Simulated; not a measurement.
# C3H5N: single points with varied inputs, part 2 of 2

Gaussian basis; the settings change from run to run. Earlier steps stand in the parts before.

## Step 7: PBE/x2c-TZVPPall

Set apart from the defaults: unrestricted orbitals.

File in.yaml:

```yaml
crystal:
  periodic: [false, false, false]
  atoms:
    - {symbol: C, position_ang: [-0.396788, 0.822715, -0.440024]}
    - {symbol: C, position_ang: [-0.107187, -0.323524, 0.524463]}
    - {symbol: C, position_ang: [0.990600, -1.164625, 0.073116]}
    - {symbol: N, position_ang: [1.860117, -1.817846, -0.299389]}
    - {symbol: H, position_ang: [-0.668865, 0.443436, -1.425608]}
    - {symbol: H, position_ang: [-1.223683, 1.425154, -0.061651]}
    - {symbol: H, position_ang: [0.475928, 1.466786, -0.553128]}
    - {symbol: H, position_ang: [-0.989322, -0.958059, 0.648542]}
    - {symbol: H, position_ang: [0.147499, 0.059664, 1.516679]}
basis:
  gaussian: {orbitals: x2c-TZVPPall}
magnetization: {spin_polarized: true, initial_magnetization: 0}
hamiltonian: {xc: {name: PBE}}
output: {forces: true}
```

Command:

```bash
> dft run in.yaml --threads 4 --pin off --events-out ev --progress --plain --max-ram 10444MiB
```

What it wrote, cut to the lines that bear on the results:

```text
Functional definition: PBE
  name "PBE"
  cite "Perdew, Burke & Ernzerhof, Phys. Rev. Lett. 77, 3865 (1996) doi:10.1103/PhysRevLett.77.3865"
  parent pbe
[...]
990 factors; their error is unknown
[...]
mean field -4679.85556268 eV, -171.9815198086 hartree, gradient 1.3e-5 eV, S^2 0.000000; 0 other end points of the search recorded, 0 dependent functions left out
[...]
reference -4679.85559760 eV, -171.9815210918 hartree; 15, 15 occupied and 179, 179 virtual orbitals, 990 factors
Total energy: -4679.85559760 eV, -171.9815210918 hartree
Relativity: scalar
Atom 0 at    -0.396788     0.822715    -0.440024 Å, force    -0.030990     0.051298    -0.019545 eV/Å
Atom 1 at    -0.107187    -0.323524     0.524463 Å, force     0.092315    -0.072298    -0.035915 eV/Å
Atom 2 at     0.990600    -1.164625     0.073116 Å, force    -1.039195     0.759799     0.469386 eV/Å
Atom 3 at     1.860117    -1.817846    -0.299389 Å, force     1.196401    -0.897774    -0.513982 eV/Å
Atom 4 at    -0.668865     0.443436    -1.425608 Å, force    -0.054896    -0.061672    -0.194660 eV/Å
Atom 5 at    -1.223683     1.425154    -0.061651 Å, force    -0.163854     0.130544     0.061524 eV/Å
Atom 6 at     0.475928     1.466786    -0.553128 Å, force     0.162114     0.132648    -0.028974 eV/Å
Atom 7 at    -0.989322    -0.958059     0.648542 Å, force    -0.194931    -0.123364     0.044028 eV/Å
Atom 8 at     0.147499     0.059664     1.516679 Å, force     0.033035     0.080820     0.218138 eV/Å
Dipole moment:    -0.628089     0.508102     0.226681 e Å
```

Wall time 2.2 s (4 threads of Arm Neoverse V1, shared host).

Largest force 1.582 eV/Å, dipole 4.03 D, ⟨S²⟩ 0.000.

## Step 8: B97M-V/ANO-RCC-VTZP

This run has coordinates scaled by 1.05.

File in.yaml:

```yaml
crystal:
  periodic: [false, false, false]
  atoms:
    - {symbol: C, position_ang: [-0.416627, 0.863851, -0.462026]}
    - {symbol: C, position_ang: [-0.112547, -0.339701, 0.550686]}
    - {symbol: C, position_ang: [1.040129, -1.222856, 0.076772]}
    - {symbol: N, position_ang: [1.953122, -1.908738, -0.314358]}
    - {symbol: H, position_ang: [-0.702308, 0.465608, -1.496888]}
    - {symbol: H, position_ang: [-1.284867, 1.496411, -0.064734]}
    - {symbol: H, position_ang: [0.499725, 1.540125, -0.580784]}
    - {symbol: H, position_ang: [-1.038788, -1.005962, 0.680969]}
    - {symbol: H, position_ang: [0.154874, 0.062647, 1.592513]}
basis:
  gaussian: {orbitals: ANO-RCC-VTZP}
hamiltonian: {xc: {name: B97M-V}}
output: {forces: true}
```

The command is unchanged.

What it wrote, cut to the lines that bear on the results:

```text
Functional definition: B97M-V
  name "B97M-V"
  cite "Mardirossian & Head-Gordon, J. Chem. Phys. 142, 074111 (2015) doi:10.1063/1.4907719"
  cite "Becke, J. Chem. Phys. 107, 8554 (1997) doi:10.1063/1.475007"
  cite "Vydrov & Van Voorhis, J. Chem. Phys. 133, 244103 (2010) doi:10.1063/1.3521275"
  # Of w^i u^j: cxij and so on, Table III.
[...]
  gx(w, u) = cx00 + cx01*u + cx02*u^2 + (cx10 + cx11*u)*w
  gss(w, u) = css00 + css02*u^2 + css10*w + (css32*w^3 + css42*w^4)*u^2
  gos(w, u) = cos00 + cos01*u + cos03*u^3 + cos10*w + cos32*w^3*u^2
[...]
      + integral(e_c_pw_mod_opposite_spin*gos(b97_w_opposite, b97_u_opposite)) + vv10(b, c)
1153 factors; their error is unknown
[...]
mean field -4685.32825924 eV, -172.1826376974 hartree, gradient 4.4e-5 eV, S^2 0.000000; 0 other end points of the search recorded, 0 dependent functions left out
[...]
Total energy: -4685.32834494 eV, -172.1826408470 hartree
Relativity: scalar
Atom 0 at    -0.416627     0.863851    -0.462026 Å, force     0.049992     0.003389    -0.069344 eV/Å
Atom 1 at    -0.112547    -0.339701     0.550686 Å, force     0.177510    -0.203109     0.006275 eV/Å
Atom 2 at     1.040129    -1.222856     0.076772 Å, force     2.684309    -1.948129    -1.230064 eV/Å
Atom 3 at     1.953122    -1.908738    -0.314358 Å, force    -4.401632     3.307380     1.884698 eV/Å
Atom 4 at    -0.702308     0.465608    -1.496888 Å, force     0.456166     0.566600     1.643563 eV/Å
Atom 5 at    -1.284867     1.496411    -0.064734 Å, force     1.350341    -1.032332    -0.561262 eV/Å
Atom 6 at     0.499725     1.540125    -0.580784 Å, force    -1.405565    -1.097381     0.224942 eV/Å
Atom 7 at    -1.038788    -1.005962     0.680969 Å, force     1.452652     1.014793    -0.255859 eV/Å
Atom 8 at     0.154874     0.062647     1.592513 Å, force    -0.363773    -0.611211    -1.642949 eV/Å
Dipole moment:    -0.639383     0.521333     0.225957 e Å
```

Wall time 9.5 s (4 threads of Arm Neoverse V1, shared host).

Largest force 5.819 eV/Å, dipole 4.11 D.

## Step 9: r2SCANh/STO-3G

Options: finite nuclei, D3(BJ) with three-body dispersion, relativity set to none, high accuracy.

File in.yaml:

```yaml
crystal:
  periodic: [false, false, false]
  atoms:
    - {symbol: C, position_ang: [-0.396788, 0.822715, -0.440024]}
    - {symbol: C, position_ang: [-0.107187, -0.323524, 0.524463]}
    - {symbol: C, position_ang: [0.990600, -1.164625, 0.073116]}
    - {symbol: N, position_ang: [1.860117, -1.817846, -0.299389]}
    - {symbol: H, position_ang: [-0.668865, 0.443436, -1.425608]}
    - {symbol: H, position_ang: [-1.223683, 1.425154, -0.061651]}
    - {symbol: H, position_ang: [0.475928, 1.466786, -0.553128]}
    - {symbol: H, position_ang: [-0.989322, -0.958059, 0.648542]}
    - {symbol: H, position_ang: [0.147499, 0.059664, 1.516679]}
basis:
  gaussian: {orbitals: STO-3G, nuclear_model: gaussian}
hamiltonian: {xc: {name: r2SCANh}, dispersion: d3bjatm, pseudopotentials: {relativity: none}}
accuracy: high
```

The command is unchanged.

What it wrote, cut to the lines that bear on the results:

```text
Functional definition: r2SCANh
  name "r2SCANh"
  cite "Bursch, Neugebauer, Ehlert & Grimme, J. Chem. Phys. 156, 134105 (2022) doi:10.1063/5.0086040"
  cite "Furness, Kaplan, Ning, Perdew & Sun, J. Phys. Chem. Lett. 11, 8208 (2020) doi:10.1021/acs.jpclett.0c02405"
  cite "Furness, Kaplan, Ning, Perdew & Sun, J. Phys. Chem. Lett. 11, 9248 (2020) doi:10.1021/acs.jpclett.0c03077"
  parent r2scan
[...]
496 factors; integrals over basis functions are off by at most 2.5e-8 eV
[...]
mean field -4621.20221823 eV, -169.8260491567 hartree, gradient 1.4e-8 eV, S^2 0.000000; 0 other end points of the search recorded, 0 dependent functions left out
reference -4621.20221861 eV, -169.8260491705 hartree; 15, 15 occupied and 10, 10 virtual orbitals, 496 factors
Total energy: -4621.24313030 eV, -169.8275526473 hartree
```

It took 1.4 s on 4 threads of Arm Neoverse V1, shared host.

## Step 10: wPBEh/def2-mTZVPP

Changes to in.yaml since step 9:

```diff
@@ -13,4 +13,4 @@
 basis:
-  gaussian: {orbitals: STO-3G, nuclear_model: gaussian}
-hamiltonian: {xc: {name: r2SCANh}, dispersion: d3bjatm, pseudopotentials: {relativity: none}}
-accuracy: high
+  gaussian: {orbitals: def2-mTZVPP}
+hamiltonian: {xc: {name: wPBEh}}
+output: {forces: true}
```

The command is unchanged.

What it wrote, cut to the lines that bear on the results:

```text
Functional definition: wPBEh
  name "wPBEh"
  cite "Heyd, Scuseria & Ernzerhof, J. Chem. Phys. 118, 8207 (2003) doi:10.1063/1.1564060"
  cite "Krukau, Vydrov, Izmaylov & Scuseria, J. Chem. Phys. 125, 224106 (2006) doi:10.1063/1.2404663"
  cite "Heyd & Scuseria, J. Chem. Phys. 120, 7274 (2004) doi:10.1063/1.1668634"
  cite "Ernzerhof & Perdew, J. Chem. Phys. 109, 3313 (1998) doi:10.1063/1.476928"
  cite "Perdew, Burke & Ernzerhof, Phys. Rev. Lett. 77, 3865 (1996) doi:10.1103/PhysRevLett.77.3865"
  parent pbe
[...]
983 factors; integrals over basis functions are off by at most 1.1e-3 eV
76 factors; integrals over basis functions are off by at most 6.1e-7 eV
[...]
mean field -4678.39888255 eV, -171.9279878010 hartree, gradient 9.5e-6 eV, S^2 0.000000; 0 other end points of the search recorded, 0 dependent functions left out
[...]
reference -4678.39891253 eV, -171.9279889028 hartree; 15, 15 occupied and 91, 91 virtual orbitals, 983 factors
Total energy: -4678.39891253 eV, -171.9279889028 hartree
Atom 0 at    -0.396788     0.822715    -0.440024 Å, force    -0.000026     0.019012    -0.022263 eV/Å
Atom 1 at    -0.107187    -0.323524     0.524463 Å, force     0.015653    -0.034342     0.020031 eV/Å
Atom 2 at     0.990600    -1.164625     0.073116 Å, force    -0.038471     0.026053     0.019552 eV/Å
Atom 3 at     1.860117    -1.817846    -0.299389 Å, force     0.049724    -0.039302    -0.019283 eV/Å
Atom 4 at    -0.668865     0.443436    -1.425608 Å, force    -0.010731     0.000562    -0.016550 eV/Å
Atom 5 at    -1.223683     1.425154    -0.061651 Å, force    -0.013196     0.012164     0.002676 eV/Å
Atom 6 at     0.475928     1.466786    -0.553128 Å, force     0.008342     0.017960    -0.001715 eV/Å
Atom 7 at    -0.989322    -0.958059     0.648542 Å, force    -0.012699    -0.007419     0.003379 eV/Å
Atom 8 at     0.147499     0.059664     1.516679 Å, force     0.001404     0.005311     0.014172 eV/Å
Dipole moment:    -0.643390     0.519510     0.233341 e Å
```

Run time: 1.2 s. Hardware: 4 threads of Arm Neoverse V1, shared host.

Largest force 0.066 eV/Å, dipole 4.13 D.

## Step 11: The runs in one table

| level | charge | multiplicity | geometry | functions | energy (eV) | time |
| --- | --- | --- | --- | --- | --- | --- |
| wB97/6-31G* | -1 | 2 | relaxed | 70 | -4677.418 | 2.5 s |
| B97M-V/def2-TZVPP | 0 | 1 | relaxed | 194 | -4683.785 | 5.5 s |
| B3LYP5/def2-mTZVPP | 0 | 1 | relaxed | 106 | -4680.914 | 1.1 s |
| B3LYP5/x2c-TZVPPall | 1 | 2 | shaken | 194 | -4660.777 | 4.5 s |
| CAM-B3LYP/aug-cc-pVTZ | 0 | 1 | scaled | 299 | -4671.688 | 18 s |
| PBE/x2c-TZVPPall | 0 | 1 | relaxed | 194 | -4679.856 | 2.2 s |
| B97M-V/ANO-RCC-VTZP | 0 | 1 | scaled | 190 | -4685.328 | 9.5 s |
| r2SCANh/STO-3G | 0 | 1 | relaxed | 25 | -4621.243 | 1.4 s |
| wPBEh/def2-mTZVPP | 0 | 1 | relaxed | 106 | -4678.399 | 1.2 s |

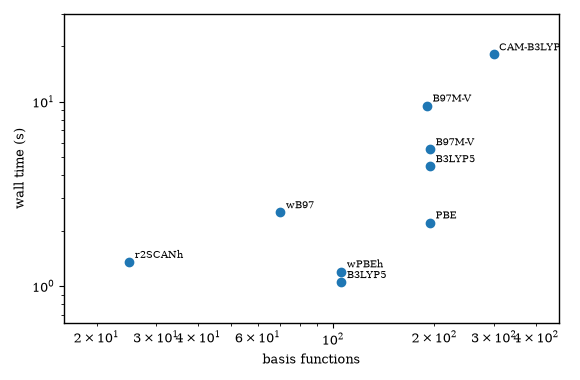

Wall time against the number of basis functions (shared host).

## Step 12: Summary of results

The summary covers parts 1 to 2.

| quantity | value |
| --- | --- |
| runs | 9 |
| quickest | B3LYP5/def2-mTZVPP, 1.1 s |
| slowest | CAM-B3LYP/aug-cc-pVTZ, 18 s |
| spread of total energies, same state and geometry | 62.5 eV |
| dipole, same state and geometry | 4.03 to 4.13 D |

Run time spans a factor of 17, from B3LYP5/def2-mTZVPP to CAM-B3LYP/aug-cc-pVTZ. The jobs differ in tasks and options as well as level. Total energies at one charge and spin differ by 63 eV between levels, so only differences within one level mean anything. At the PBE0-D4/def2-TZVP geometry and in the same state, runs without warnings or point charges leave forces up to 1.58 eV/Å (PBE/x2c-TZVPPall), against 15.1 eV/Å where the atoms were moved. At that geometry and state the dipole changes by 2 % between the lowest and highest value.
